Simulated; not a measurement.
# A series of single points on AlCu3

System: AlCu3 (4 atoms in the cell).
Method: DFT PBEsol, scalar-relativistic, plane waves, PAW, PAW set soft_1, no spin polarisation.

The 9 runs differ only in the geometry, by a strain of the cell at fixed fractional positions. Against run 5, the strain is εxx = η, εxy = 0.11 η and εyy = η. The structure derives from a Materials Project entry.

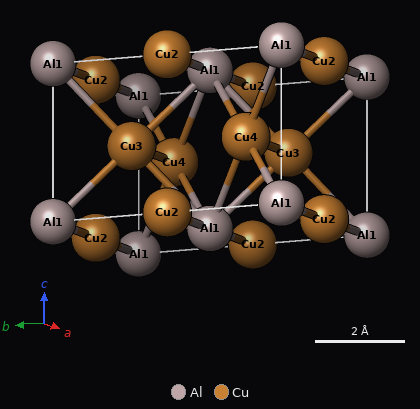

Figure 1. The structure of run 5 (ball-and-stick view of the cell 2 times as large as that of the calculation, set on its symmetry axes, seen at an oblique angle; atoms are numbered from 1 in the order of the input). An atom can appear more than once, as a periodic image.

### Input of run 5
```yaml
crystal:
  lattice:
    - [3.6317788563, -0.3994956742, 0.0]
    - [-0.3994956742, 3.6317788563, 0.0]
    - [0.0, 0.0, 3.6317788563]
  atoms:
    - { symbol: Al, position: [0.0, 0.0, 0.0] }
    - { symbol: Cu, position: [0.5, 0.5, 0.0] }
    - { symbol: Cu, position: [0.5, 0.0, 0.5] }
    - { symbol: Cu, position: [0.0, 0.5, 0.5] }
basis:
  ecutwfc: 520.0
kpoints:
  mp_grid: { grid: [12, 12, 12] }
hamiltonian:
  xc: pbesol
  pseudopotentials: { kind: paw, paw: { folder: soft_1 } }
scf:
  occupations: { method: gaussian, width: 0.15 }
output:
  forces: true
  stress: true
  eigenvalues: true
```

Command:
```bash
dft run input.yaml --threads 2 --pin off --max-ram 4096MiB --backend cpu --events-out ev --progress --plain --runs-dir out
```

Lattice vectors (Å) and fractional positions of run 5:
```
   3.631779   -0.399496    0.000000
  -0.399496    3.631779    0.000000
   0.000000    0.000000    3.631779
Al  0.000000  0.000000  0.000000
Cu  0.500000  0.500000  0.000000
Cu  0.500000 -0.000000  0.500000
Cu -0.000000  0.500000  0.500000
```

Run 2 differs from it as follows:
```diff
-    - [3.6317788563, -0.3994956742, 0.0]
-    - [-0.3994956742, 3.6317788563, 0.0]
+    - [3.4411104663, -0.3994956742, 0.0]
+    - [-0.3994956742, 3.4411104663, 0.0]
```

### Results, with one run withheld

```csv
run,strain parameter η (%),"free energy per atom, from the lowest run given (meV)",pressure (GPa)
1,−7.0857,440.74,49.49
2,−5.3143,?,?
3,−3.5429,182.59,25.58
4,−1.7714,102.01,16.48
5,0.0000,47.28,8.89
6,1.7714,14.43,2.60
7,3.5429,0.00,−2.63
8,5.3143,1.47,−6.97
9,7.0857,16.25,−10.54
```

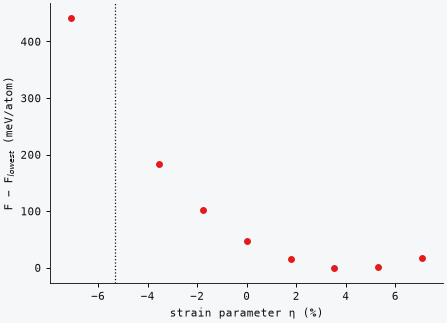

Figure 2. Free energy per atom of the runs given; the dotted line marks run 2.

Fit the runs given and predict run 2.

A cubic polynomial in the coordinate, fitted to the 8 runs given, misses them by at most 0.90 meV per atom. With x = η − 0.6643, it reads F = 31.871 − 19.799 x + 3.3978 x² − 0.10982 x³ (meV per atom). At run 2 it gives 295.16 meV per atom, and the run itself gives 293.76. The fit has its minimum at η = 4.1755 %. The fit misses that run by 1.40 meV per atom.

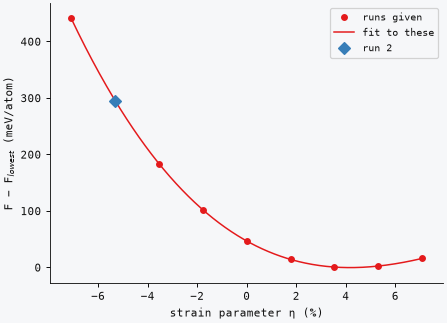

Figure 3. The fit and the withheld run.

### Output, shortened to warnings, some set-up lines, iterations and results (run 2)
```
Warning: [file] the record states the generating functional pbe (its physics header spells it `PBE`), which answers neither for hamiltonian.xc's functional nor for the pbesol family's — results may be inconsistent (PPs are generated against a specific XC)
Warning: [file] the record states the generating functional pbe (its physics header spells it `PBE`), which answers neither for hamiltonian.xc's functional nor for the pbesol family's — results may be inconsistent (PPs are generated against a specific XC)
Basis set: ecut = 520 eV, 1137 PW (Γ), exchange–correlation on 54×54×60 points (8 copies of the dense FFT grid, shifted against one another)
Symmetry: 8 space group operations
k-points: 301 of 1728
Initial density: superposition of atomic densities (chi_scale 0.1, normalization cell, long waves kept (reshape's long-wave potential 0.00 eV rms))
[...]
SCF iter   1: F=—  HF=-20295.304655 eV  |F-HF|=—  |Δ(HF+E_count)|=         —  Δρ=3.47e-1  dr2=3.25e1  ethr=3.10e-3  ⟨swp⟩=5.1  Hψ=37819  notcnv=0  defer=1
SCF iter   2: F=—  HF=-20290.900305 eV  |F-HF|=—  |Δ(HF+E_count)|=    4.40e0  Δρ=9.21e-2  dr2=3.14e0  ethr=3.10e-3  ⟨swp⟩=2.2  Hψ=23761  notcnv=0  defer=376
SCF iter   3: F=—  HF=-20290.066043 eV  |F-HF|=—  |Δ(HF+E_count)|=   8.34e-1  Δρ=5.70e-2  dr2=1.25e0  ethr=3.10e-3  ⟨swp⟩=2.0  Hψ=14516  notcnv=0  defer=391
SCF iter   4: F=—  HF=-20289.846823 eV  |F-HF|=—  |Δ(HF+E_count)|=   2.19e-1  Δρ=1.22e-2  dr2=6.91e-2  ethr=2.08e-3  ⟨swp⟩=2.0  Hψ=16038  notcnv=0  defer=392
SCF iter   5: F=—  HF=-20289.897419 eV  |F-HF|=—  |Δ(HF+E_count)|=   5.06e-2  Δρ=1.13e-2  dr2=3.28e-2  ethr=1.15e-4  ⟨swp⟩=2.0  Hψ=19909  notcnv=0  defer=389
SCF iter   6: F=—  HF=-20289.886609 eV  |F-HF|=—  |Δ(HF+E_count)|=   1.08e-2  Δρ=1.71e-3  dr2=1.25e-3  ethr=5.46e-5  ⟨swp⟩=2.0  Hψ=15390  notcnv=0  defer=389
SCF iter   7: F=—  HF=-20289.889178 eV  |F-HF|=—  |Δ(HF+E_count)|=   2.57e-3  Δρ=9.47e-4  dr2=4.94e-4  ethr=2.08e-6  ⟨swp⟩=2.0  Hψ=18945  notcnv=0  defer=389
SCF iter   8: F=—  HF=-20289.889042 eV  |F-HF|=—  |Δ(HF+E_count)|=   1.36e-4  Δρ=2.31e-4  dr2=2.51e-5  ethr=8.23e-7  ⟨swp⟩=2.0  Hψ=15082  notcnv=0  defer=389
SCF iter   9: F=—  HF=-20289.889032 eV  |F-HF|=—  |Δ(HF+E_count)|=   9.99e-6  Δρ=4.94e-5  dr2=8.59e-7  ethr=4.19e-8  ⟨swp⟩=2.0  Hψ=15681  notcnv=0  defer=389
SCF iter  10: F=—  HF=-20289.889032 eV  |F-HF|=—  |Δ(HF+E_count)|=   1.95e-7  Δρ=1.61e-5  dr2=8.23e-8  ethr=1.67e-10  ⟨swp⟩=9.5  Hψ=52595  notcnv=0
SCF iter  11: F=—  HF=-20289.889032 eV  |F-HF|=—  |Δ(HF+E_count)|=   6.09e-8  Δρ=5.70e-6  dr2=5.76e-9  ethr=1.37e-10  ⟨swp⟩=4.0  Hψ=36074  notcnv=0
SCF iter  12: F=-20289.889032 eV  HF=-20289.889032 eV  |F-HF|=7.13e-9  |Δ(HF+E_count)|=   3.02e-9  Δρ=2.21e-6  dr2=7.25e-10  ethr=9.60e-12  ⟨swp⟩=3.0  Hψ=30141  notcnv=0
SCF 1 converged in 12 iterations: F = -20289.889032 eV  dr2 = 7.25e-10
SCF converged after 12 iterations
Free energy (F): -20289.889032 eV
Harris-Foulkes:  -20289.889032 eV  (|F-HF|=7.13e-9)
Internal energy: -20289.877627 eV  (E = F + TS)
E sigma→0 (E₀):  -20289.883329 eV
Entropy (-TS):   -0.011405 eV (-2.851 meV/atom)
Fermi energy:    17.696456 eV
--- Per-component energies (eV) ---
  E_band       = -1054.055578
  E_kinetic    = 827.150613
  E_local      = -14753.226098  (includes V_loc(G=0)·N_el)
  E_nonlocal   = 2679.464813
  E_hartree    = 6359.337161
  E_xc         = -251.603757
  E_vxc        = -307.069486  (∫ρ·V_xc dr)
  E_paw        = -5790.565413  (= ΣΔE_a)
  E_vpaw       = -2219.049445  (= ΣTr[D̂ρ^β])
  E_aug_tail   = 0.001085  (compensation charges beyond the density's cutoff)
  E_ewald      = -9361.073779
  E_core_change = 0.637747  (= ΣΔE_core)
  E_smearing   = -0.011405  (= −TS)
  E_closure    = -0.000000  (closes the sum)
  Σ components = -20289.889032   (vs F -20289.889032, Δ=0.00e0)
--- Forces (eV/Å), atoms counted from 1 ---
  atom   1  Al    -0.00000000     0.00000000     0.00000000
  atom   2  Cu     0.00000000    -0.00000000     0.00000000
  atom   3  Cu     0.00000000    -0.00000000     0.00000000
  atom   4  Cu     0.00000000     0.00000000     0.00000000
  max |Σ_I F_I| component: 2.45e-29 eV/Å
--- Stress (GPa, compression-positive) ---
       46.320969      46.048299       0.000000
       46.048299      46.320969       0.000000
        0.000000       0.000000      16.784742
  P = ⅓ Tr σ = 36.4756 GPa (364.756 kbar)
```

Warnings of the run: the PAW datasets were made with another functional.

Run times: 9 timed runs behind this (PBEsol single point; inputs of 4 atoms) took 9.7 to 14 s of wall time each (median 11 s), on 2 threads of Intel Xeon 6975P-C (Granite Rapids). The hosts were shared, so the times are rough. The program was a development build.
